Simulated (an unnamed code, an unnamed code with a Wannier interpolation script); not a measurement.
# From a coarse GW mesh to bands everywhere: GaBO3 (R-3c)

Aim: the G0W0 bands of GaBO3 (R-3c) along the symmetry lines, with the gap off the mesh.

Main program and level: unnamed code; LDA, Wannier functions and G0W0, plane waves, PAW.

### 1. Starting point

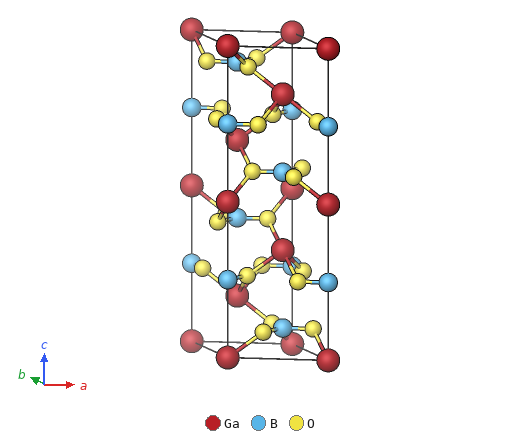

The starting structure, seen slightly off an axis (gallium red, boron blue, oxygen yellow). This picture shows the conventional cell, with its axes. Bonds to atoms that aren't drawn are left out. Some periodic images of atoms are drawn too.

The cell and positions come from the Crystallography Open Database and are kept as given unless a step says otherwise. The default PAW set here is soft_2. Its files were made with PBE.

### 2. LDA bands

Levels along a band path, at the cheap level, show where the edges lie and whether the meshes to come will hold them.

This step: DFT, LDA, plane waves, PAW.

File input.yaml:

```yaml
crystal:
  lattice:
    - [2.28295, 1.318061797, 4.7254666667]
    - [-2.28295, 1.318061797, 4.7254666667]
    - [0.0, -2.6361235941, 4.7254666667]
  atoms:
    - { symbol: Ga, position: [0.0, 0.0, 0.0] }
    - { symbol: Ga, position: [0.5, 0.5, 0.5] }
    - { symbol: B, position: [0.25, 0.25, 0.25] }
    - { symbol: B, position: [0.75, 0.75, 0.75] }
    - { symbol: O, position: [0.55201, 0.25, 0.94799] }
    - { symbol: O, position: [0.94799, 0.55201, 0.25] }
    - { symbol: O, position: [0.25, 0.94799, 0.55201] }
    - { symbol: O, position: [0.44799, 0.75, 0.05201] }
    - { symbol: O, position: [0.05201, 0.44799, 0.75] }
    - { symbol: O, position: [0.75, 0.05201, 0.44799] }
kpoints:
  mp_grid: { grid: [4, 4, 4] }
  band_path:
    path:
      - [[0.0, 0.0, 0.0], [0.5, 0.5, 0.5], [0.78146636, 0.21853364, 0.5]]
      - [[0.5, -0.21853364, 0.21853364], [0.5, 0.0, 0.0], [0.0, 0.0, 0.0], [0.35926682, -0.35926682, 0.0]]
      - [[0.64073318, 0.0, 0.35926682], [0.5, 0.0, 0.5], [0.0, 0.0, 0.0]]
    npoints: 10
hamiltonian:
  xc: lda
scf:
  occupations: { method: fermi_dirac, width: 0.02 }
  n_extra_bands: 45
output:
  eigenvalues: true
  fatbands: true
  write_density: true
  write_potential: true
  elf: true
  volumetric_format: npy
```

Run with:

```console
> dft run input.yaml --threads 4 --pin off --max-ram 18432MiB --backend cpu --events-out ev --progress --plain --runs-dir out
```

Numbers of over 12 decimals in the logs are rounded to 6 here.

What it wrote:

```text
scf.n_extra_bands = 45 over 34 filled bands (N_el = 68.0): the run solves 79 bands
Engine: dft, aarch64-unknown-linux-gnu
Pseudopotentials: kind: paw
Pseudopotential: Ga, paw, valence charge 13, recommended cutoff 420 eV (normal), Ga.paw
Pseudopotential: B, paw, valence charge 3, recommended cutoff 420 eV (normal), B.paw
Pseudopotential: O, paw, valence charge 6, recommended cutoff 420 eV (normal), O.paw
Functional definition: SPW92
  exchange = slater_x
  correlation = pw_c
Crystal: 10 atoms, lattice volume = 85.316 Å³
Basis set: ecut = 420 eV, 1659 PW (Γ)
Bands: 79, of which v1, the nominal top of the filled ones, is band 34 counted from 1 (33 counted from 0)
Symmetry: 12 space group operations
Space group: R-3c (ITA 167), of the structure as read, at distance tolerance 4.4e-5 Å
k-points: 13 of 64
Non-local potential: Ga, projectors of the file, l = 0: 2, l = 1: 2, l = 2: 3, l = 3: 1
Non-local potential: B, projectors of the file, l = 0: 2, l = 1: 2, l = 2: 1
Non-local potential: O, projectors of the file, l = 0: 2, l = 1: 2, l = 2: 1
PAW form: soft (Blöchl's): semilocal exchange-correlation on the pseudo side does not see the compensation charge
PAW frozen core: Ga, regenerated for the run's functional, and the local potential with it (the file was generated under x = pbe(κ = 0.804, μ = 0.219515), c = pbe(β = 0.066725))
PAW frozen core: B, regenerated for the run's functional, and the local potential with it (the file was generated under x = pbe(κ = 0.804, μ = 0.219515), c = pbe(β = 0.066725))
PAW frozen core: O, regenerated for the run's functional, and the local potential with it (the file was generated under x = pbe(κ = 0.804, μ = 0.219515), c = pbe(β = 0.066725))
PAW one-centre angular grid: Ga, 590 points (default); XC on 64 Gauss nodes
PAW one-centre angular grid: B, 110 points (default); XC on 64 Gauss nodes
PAW one-centre angular grid: O, 110 points (default); XC on 64 Gauss nodes
Initial density: superposition of atomic densities (neutral atoms: chi_scale 0, normalization atom), corrected by the library's trained network
Initial wavefunctions: pseudopotential atomic-orbital guess
Functional: x = slater, c = lda
SCF iter   1: F=—  HF=-11052.323861 eV  |F-HF|=—  |Δ(HF+E_count)|=         —  Δρ=1.82e-2  dr2=2.27e-1  ethr=1.77e-3  ⟨swp⟩=6.0  Hψ=4838  notcnv=0  defer=135
preconditioner: auto → Resta (q_TF=auto, 2.627 Å⁻¹)  ε∞=2.3  [insulator: Δε(μ)=4.100 eV  Ē_g=28.879 eV  σ=0.020 eV  W_gap=1.00  n_scr=20 (ndim 8)  ℏωp=33.2 eV  f_vac=0.000  D(μ)=0.00/eV (n_scr^D=0)  ε∞_Penn≈2.3]
SCF iter   2: F=—  HF=-11052.268257 eV  |F-HF|=—  |Δ(HF+E_count)|=   5.56e-2  Δρ=7.66e-3  dr2=4.67e-2  ethr=3.34e-4  ⟨swp⟩=2.0  Hψ=1249  notcnv=0  defer=512
SCF iter   3: F=—  HF=-11052.254585 eV  |F-HF|=—  |Δ(HF+E_count)|=   1.37e-2  Δρ=1.27e-3  dr2=7.04e-4  ethr=6.86e-5  ⟨swp⟩=2.0  Hψ=806  notcnv=0  defer=519
SCF iter   4: F=—  HF=-11052.254165 eV  |F-HF|=—  |Δ(HF+E_count)|=   4.20e-4  Δρ=5.09e-4  dr2=1.53e-4  ethr=1.04e-6  ⟨swp⟩=2.3  Hψ=928  notcnv=0  defer=519
SCF iter   5: F=—  HF=-11052.254094 eV  |F-HF|=—  |Δ(HF+E_count)|=   7.09e-5  Δρ=8.26e-5  dr2=3.18e-6  ethr=2.25e-7  ⟨swp⟩=2.0  Hψ=833  notcnv=0  defer=519
SCF iter   6: F=—  HF=-11052.254093 eV  |F-HF|=—  |Δ(HF+E_count)|=   7.98e-7  Δρ=1.11e-5  dr2=6.32e-8  ethr=1.47e-10  ⟨swp⟩=9.8  Hψ=5889  notcnv=0
SCF iter   7: F=-11052.254093 eV  HF=-11052.254093 eV  |F-HF|=0.00e0  |Δ(HF+E_count)|=   3.25e-9  Δρ=8.78e-7  dr2=5.29e-10  ethr=9.29e-11  ⟨swp⟩=1.0  Hψ=2026  notcnv=0
SCF 1 converged in 7 iterations: F = -11052.254093 eV  dr2 = 5.29e-10
[...]
NSCF: frozen V_eff on 73 k-points
SCF converged after 7 iterations
Free energy (F): -11052.254093 eV
Harris-Foulkes:  -11052.254093 eV  (|F-HF|=0.00e0)
Internal energy: -11052.254093 eV  (E = F + TS)
E sigma→0 (E₀):  -11052.254093 eV
Fermi energy:    9.626904 eV
--- Per-component energies (eV) ---
  E_band       = -80.495405
  E_kinetic    = 1386.597122
  E_local      = -5524.414418  (includes V_loc(G=0)·N_el)
  E_nonlocal   = 1198.803080
  E_hartree    = 2352.279849
  E_xc         = -631.349169
  E_vxc        = -746.981573  (∫ρ·V_xc dr)
  E_paw        = -4880.930516  (= ΣΔE_a)
  E_vpaw       = -1099.075524  (= ΣTr[D̂ρ^β])
  E_aug_tail   = 0.015150  (compensation charges beyond the density's cutoff)
  E_ewald      = -4957.385349
  E_core_change = 4.130157  (= ΣΔE_core)
  E_smearing   = -0.000000  (= −TS)
  E_closure    = 0.000000  (closes the sum)
  Σ components = -11052.254093   (vs F -11052.254093, Δ=0.00e0)
--- Band table (eV; the first three rows and the last of 13) ---
  k-point 0: bands = [... 30 lower, 6.7434, 6.7434, 7.4816, 7.4816, 11.7512, 13.6813, 14.6431, 17.3208, ... 41 higher]
  k-point 1: bands = [... 30 lower, 6.3749, 6.9602, 7.0526, 7.3969, 12.7588, 13.9617, 13.9910, 16.6760, ... 41 higher]
  k-point 2: bands = [... 30 lower, 6.5321, 6.5321, 7.3218, 7.3218, 13.3976, 13.3976, 15.1349, 15.1349, ... 41 higher]
  k-point 12: bands = [... 30 lower, 6.9238, 6.9238, 6.9238, 6.9238, 12.6519, 12.6519, 15.4643, 15.4643, ... 41 higher]
```

It took 7.4 s on 4 threads of Arm Neoverse V2, shared host; peak memory 0.45 GiB; 27 s of CPU time.

Numbers from this step:

```
filled bands         : 34
gap                  : 4.270 eV
valence top at       : Γ
conduction bottom at : Γ
least direct gap     : 4.270 eV
```

The gap is direct, at Γ.

Electronic bands along the path, in eV, zero at the top of the highest nominally filled band:

```
     point  band 31  band 32  band 33  band 34  band 35  band 36  band 37  band 38
         Γ    -0.74    -0.74     0.00     0.00     4.27     6.20     7.16     9.84
         T    -0.56    -0.56    -0.56    -0.56     5.17     5.17     7.98     7.98
        H2    -0.67    -0.67    -0.26    -0.26     6.48     6.48     7.51     7.51
jump to H0    -0.67    -0.67    -0.26    -0.26     6.48     6.48     7.51     7.51
         L    -0.95    -0.95    -0.16    -0.16     5.92     5.92     7.65     7.65
         Γ    -0.74    -0.74     0.00     0.00     4.27     6.20     7.16     9.84
        S0    -0.94    -0.64    -0.23    -0.08     6.36     6.64     7.25     7.69
jump to S2    -0.94    -0.64    -0.23    -0.08     6.36     6.64     7.25     7.69
         F    -1.06    -0.87    -0.41    -0.10     6.23     7.13     7.64     7.76
         Γ    -0.74    -0.74     0.00     0.00     4.27     6.20     7.16     9.84
```

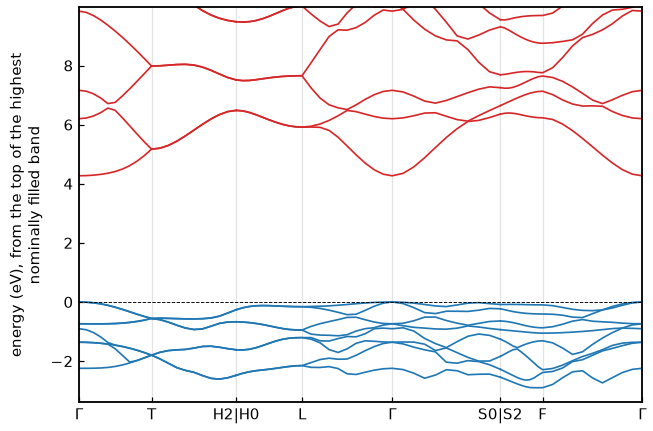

Electronic bands along the path; lines of filled and empty bands in two colours.

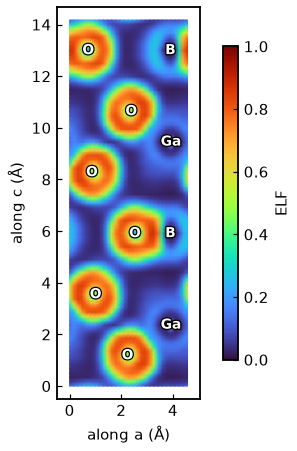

ELF in the ac plane of the conventional cell at fractional y = 0.000, with atoms of Ga and B and O within 0.2 Å of it. It is the smooth field of the valence electrons, not physical close to the nuclei. The map starts off the cell's origin, so that atoms lie inside it.

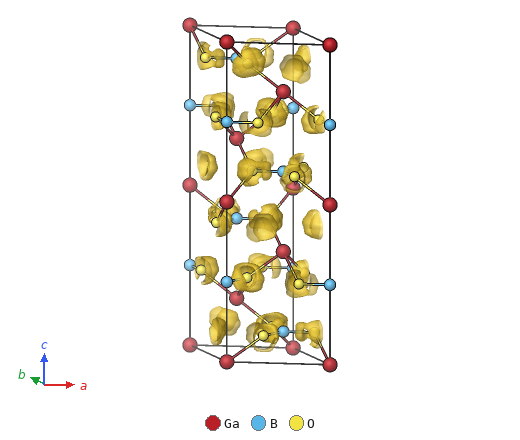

Surface of ELF = 0.8. Bonds to atoms that aren't drawn are left out.

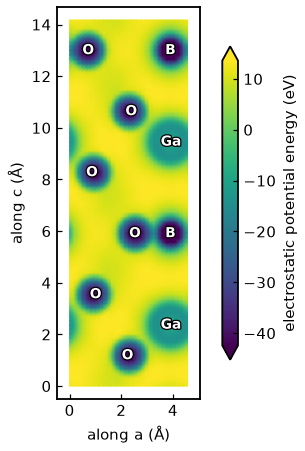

Electrostatic potential energy in the ac plane of the conventional cell at fractional y = 0.000, with atoms of Ga and B and O within 0.2 Å of it. With pseudopotentials it is smooth inside the atoms' cores, unlike the true potential. The map starts off the cell's origin, so that atoms lie inside it.

### 3. Wannier functions (B:2p Ga:4s Ga:4p O:2p) on 8×8×8

Localised functions give a small Hamiltonian that interpolates between mesh points at no cost.

This step: maximally localised Wannier functions, LDA, plane waves, PAW.

input.yaml, the sections that differ from step 2:

```yaml
kpoints:
  mp_grid: { grid: [4, 4, 4] }
scf:
  occupations: { method: fixed }
  n_extra_bands: 45
output:
  wannier:
    kmesh: [8, 8, 8]
    projections:
      - { species: B, l: p, shell: 2 }
      - { species: Ga, l: s, shell: 4 }
      - { species: Ga, l: p, shell: 4 }
      - { species: O, l: p, shell: 2 }
    minimise: true
    write_hr: true
    seedname: w
    conv_tol: 1.0e-07
    max_iter: 4000
    disentanglement:
      window: [-0.43, 26.5]
      frozen_window: [-0.43, 14.75]
      conv_tol: 1.0e-08
# crystal, hamiltonian: as in step 2
```

What it wrote:

```text
[...]
Crystal: 10 atoms, lattice volume = 85.316 Å³
Basis set: ecut = 420 eV, 1659 PW (Γ)
Bands: 79, of which v1, the nominal top of the filled ones, is band 34 counted from 1 (33 counted from 0)
Symmetry: 12 space group operations
[...]
k-points: 13 of 64
[...]
SCF iter   1: F=—  HF=-11052.323912 eV  |F-HF|=—  |Δ(HF+E_count)|=         —  Δρ=1.82e-2  dr2=2.27e-1  ethr=1.77e-3  ⟨swp⟩=4.8  Hψ=3462  notcnv=0  defer=550
[...]
SCF iter   7: F=-11052.254093 eV  HF=-11052.254093 eV  |F-HF|=4.44e-10  |Δ(HF+E_count)|=   6.65e-8  Δρ=3.04e-6  dr2=3.70e-9  ethr=1.47e-10  ⟨swp⟩=11.7  Hψ=6219  notcnv=0
SCF 1 converged in 7 iterations: F = -11052.254093 eV  dr2 = 3.70e-9
[...]
NSCF: frozen V_eff on 68 k-points
the Wannier pass solved 68 of the 512 points of its mesh, and has the states at the others by symmetry: states obtained by the crystal's operations at points that were solved too leave a residual of 3.90e-13 eV (read by the count's bands and the next), within 8.33e-6 eV
SCF converged after 7 iterations
Free energy (F): -11052.254093 eV
[...]
Internal energy: -11052.254093 eV  (E = F + TS)
E sigma→0 (E₀):  -11052.254093 eV
Fermi energy:    7.481574 eV
[...]
--- Band table (eV; the first three rows and the last of 13) ---
  k-point 0: bands = [... 30 lower, 6.7434, 6.7434, 7.4816, 7.4816, 11.7512, 13.6813, 14.6431, 17.3208, ... 41 higher]
  k-point 1: bands = [... 30 lower, 6.3749, 6.9602, 7.0526, 7.3969, 12.7588, 13.9617, 13.9910, 16.6760, ... 41 higher]
  k-point 2: bands = [... 30 lower, 6.5321, 6.5321, 7.3218, 7.3218, 13.3976, 13.3976, 15.1349, 15.1349, ... 41 higher]
  k-point 12: bands = [... 30 lower, 6.9238, 6.9238, 6.9238, 6.9238, 12.6519, 12.6519, 15.4643, 15.4643, ... 41 higher]
Wannier search: line search 1 of at most 4000: gauge-dependent spread (as the search counts it) 9.5328732 Å², largest recent change 4.2e0 Å² and fall left 8.9e-3 Å² against conv_tol 1.0e-7 Å², 0 stops escaped
[...]
```

The job ended after 42 s (4 threads; peak memory 1.6 GiB).

w.win, one line in 2:

```text
! dft wannier90 interface
! states of the run's bands (counted from 1): 1-56
num_wann  = 32
conv_tol = 1e-7
dis_win_min = -0.43
dis_froz_min = -0.43
dis_num_iter = 10000
guiding_centres = true

Ang
      -2.2829499999886353       1.3180617970232282        4.725466666704649
end unit_cell_cart
begin atoms_frac
Ga                       0.5                      0.5                      0.5
B                       0.75                     0.75                     0.75
O                    0.94799                  0.55201                     0.25
O                    0.44799                     0.75                  0.05201
O                       0.75                  0.05201                  0.44799
```

This step gave:

| Quantity | Value |
| --- | --- |
| gauge-invariant spread | 37.51 Å² |
| diagonal spread | 0.07119 Å² |
| off-diagonal spread | 6.876 Å² |
| total spread | 44.46 Å² |
| least projectability | 0.1952 |
| localisation steps | 116 |
| disentanglement steps | 255 |
| r.m.s. interpolation error | 2.01e-4 eV |
| r.m.s. error near the gap | 2.51e-4 eV |

Near the gap the model misses directly solved bands by 0.3 meV r.m.s. and by 2 meV at most in the window tested. This tests the starting bands, not the corrections carried with them.

Wannier functions, by row:

```csv
function,x (Å),y (Å),z (Å),spread (Å²),nearest atom,distance (Å)
1,0.002,-0.003,3.544,1.37,B3,0.003
2,0.401,0.241,3.548,3.235,B3,0.467
3,-0.388,-0.267,3.54,3.228,B3,0.471
4,-0.002,-0.003,10.63,1.373,B4,0.004
5,-0.389,0.278,10.63,3.239,B4,0.478
6,0.381,-0.299,10.63,3.222,B4,0.485
7,0.252,0.522,0.122,1.849,Ga1,0.592
8,0.037,0.02,7.545,2.015,Ga2,0.459
9,0.351,-0.468,0.118,1.832,Ga1,0.596
10,-0.544,-0.05,0.192,1.855,Ga1,0.579
11,-0.048,-0.002,-0.457,2.015,Ga1,0.46
12,0.167,-0.55,6.951,1.84,Ga2,0.591
13,-0.576,0.114,6.978,1.833,Ga2,0.597
14,0.359,0.416,6.903,1.863,Ga2,0.58
15,0.687,-1.442,8.316,0.655,O5,0.047
16,0.787,-1.474,8.255,0.8,O5,0.104
17,0.595,-1.376,8.233,0.836,O5,0.121
18,0.894,1.432,8.306,0.837,O6,0.12
19,0.906,1.319,8.222,0.656,O6,0.048
20,0.882,1.219,8.286,0.797,O6,0.102
21,-1.598,0.124,8.216,0.667,O7,0.054
22,-1.495,0.158,8.288,0.824,O7,0.105
23,-1.671,0.065,8.306,0.792,O7,0.104
24,-0.685,1.442,5.854,0.666,O8,0.053
25,-0.789,1.476,5.924,0.822,O8,0.107
26,-0.613,1.382,5.942,0.782,O8,0.104
27,-0.887,-1.2,5.9,0.856,O9,0.12
28,-0.904,-1.325,5.953,0.66,O9,0.047
29,-0.89,-1.413,5.871,0.761,O9,0.102
30,1.596,-0.124,5.951,0.652,O10,0.044
31,1.493,-0.156,5.894,0.798,O10,0.107
32,1.688,-0.056,5.871,0.831,O10,0.122
```

Frozen up to 7.27 eV; above it the model need not follow the bands. Electronic bands along the path, in eV, zero at the valence-band top:

| point | band 31 | band 32 | band 33 | band 34 | band 35 | band 36 | band 37 | band 38 |
| --- | --- | --- | --- | --- | --- | --- | --- | --- |
| Γ | -0.74 | -0.74 | 0.00 | 0.00 | 4.27 | 6.20 | 7.16 | 9.84 |
| T | -0.56 | -0.56 | -0.56 | -0.56 | 5.17 | 5.17 | 8.02 | 8.02 |
| H2 | -0.67 | -0.67 | -0.26 | -0.26 | 6.48 | 6.48 | 7.52 | 7.52 |
| jump to H0 | -0.67 | -0.67 | -0.26 | -0.26 | 6.48 | 6.48 | 7.52 | 7.52 |
| L | -0.95 | -0.95 | -0.16 | -0.16 | 5.92 | 5.92 | 7.67 | 7.67 |
| Γ | -0.74 | -0.74 | 0.00 | 0.00 | 4.27 | 6.20 | 7.16 | 9.84 |
| S0 | -0.94 | -0.64 | -0.23 | -0.08 | 6.36 | 6.64 | 7.25 | 7.69 |
| jump to S2 | -0.94 | -0.64 | -0.23 | -0.08 | 6.36 | 6.64 | 7.25 | 7.69 |
| F | -1.06 | -0.87 | -0.41 | -0.10 | 6.23 | 7.13 | 7.64 | 7.76 |
| Γ | -0.74 | -0.74 | 0.00 | 0.00 | 4.27 | 6.20 | 7.16 | 9.84 |

The same for Kohn-Sham, solved directly:

(Unchanged from step 2.)

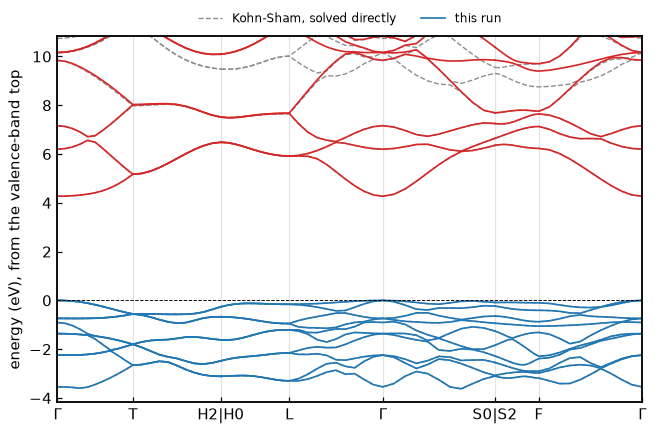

Electronic bands along the path; lines of filled and empty bands in two colours; dashed: Kohn-Sham, solved directly.

(Continued in part 2 of 2.)

[Paths, hosts, dates, memory and timing lines, banners, echoed tables and standing remarks are left out of the program output.]

[Logs are printed without paths, hosts, clocks, repeated set-up lines and the standing remarks that a program may print on its own settings, such as how far it seeks lower states.]

[Runs of the session that timed out or met a known fault of the program may be left out.]

[Hosts, paths, dates, database ids (printed as entryN), source tags and the programs' standing remarks are cut or masked in the printed files.]
